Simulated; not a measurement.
ZnS (F-43m): how ε∞ follows the gap

The empty bands of ZnS (F-43m) are shifted up rigidly by Δ, and ε∞ is computed for each shift.

Symmetry: F-43m, No. 216, cubic system. Conventional cell: a = 5.404 Å, b = 5.404 Å, c = 5.404 Å, α = 90.00°, β = 90.00°, γ = 90.00°. Zn on site c is surrounded by 4 S at 2.34 Å. Around S on site a lie 4 Zn at 2.34 Å.

Method: PBE, independent particles, k-mesh 8×8×8 with interpolation inside its cells, Gaussian parameter 0.1 eV.

Launch of the response step: `dft run input.yaml --threads 4 --pin off --max-ram 8192MiB --backend cpu --events-out ev --progress --plain --runs-dir out`. The series took 47 s in all, on 4 threads of Intel(R) Xeon(R) Processor @ 2.50GHz (Skylake/Cascade Lake) (shared host).

```
Δ (eV)     ε∞
  0.00  6.304
  0.40  5.971
  0.80  5.682
  1.20  5.428
  1.60  5.203
  2.00      ?
```

With one effective transition at E₀ and fixed dipole strength, ε∞ − 1 = A/(E₀ + Δ), so 1/(ε∞ − 1) is linear in Δ.

Working, on the rows shown:

| x = Δ (eV) | y = 1/(ε∞ − 1) |
| --- | --- |
| 0 | 0.188537 |
| 0.4 | 0.201167 |
| 0.8 | 0.213584 |
| 1.2 | 0.225836 |
| 1.6 | 0.237925 |

Means: x̄ = 0.8, ȳ = 0.21341. Σ(x − x̄)(y − ȳ) = 0.04938, Σ(x − x̄)² = 1.6. Slope = 0.04938 / 1.6 = 0.03086; intercept = ȳ − slope · x̄ = 0.18872. Turned back into ε∞, the line misses the rows shown by at most 0.0052.

**Question.** What does the fit predict for the withheld row, and how well does it do?

**Answer.** At x = 2 the line gives y = 0.25044, that is 4.993. The run gave 5.002, so the extrapolation is off by 0.0091, 0.7 % of the range in the table.

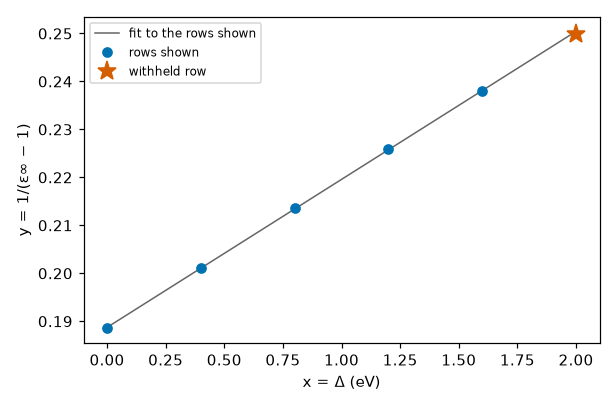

Refitted with all rows, the slope is 0.03066 and the intercept 0.18883. These give E₀ = intercept/slope = 6.2 eV, far above the least direct gap of 2.11 eV: most of the screening comes from transitions well over the edge. Over the first step ε∞ falls by 13 % per eV. The cell comes from an older database entry, whose edges can be off by a per cent or so. Excitons are left out and so are local fields; PBE gaps are as a rule too small.

[Logs are printed without paths, hosts, clocks, repeated set-up lines and the standing remarks that a program may print on its own settings, such as how far it seeks lower states.]
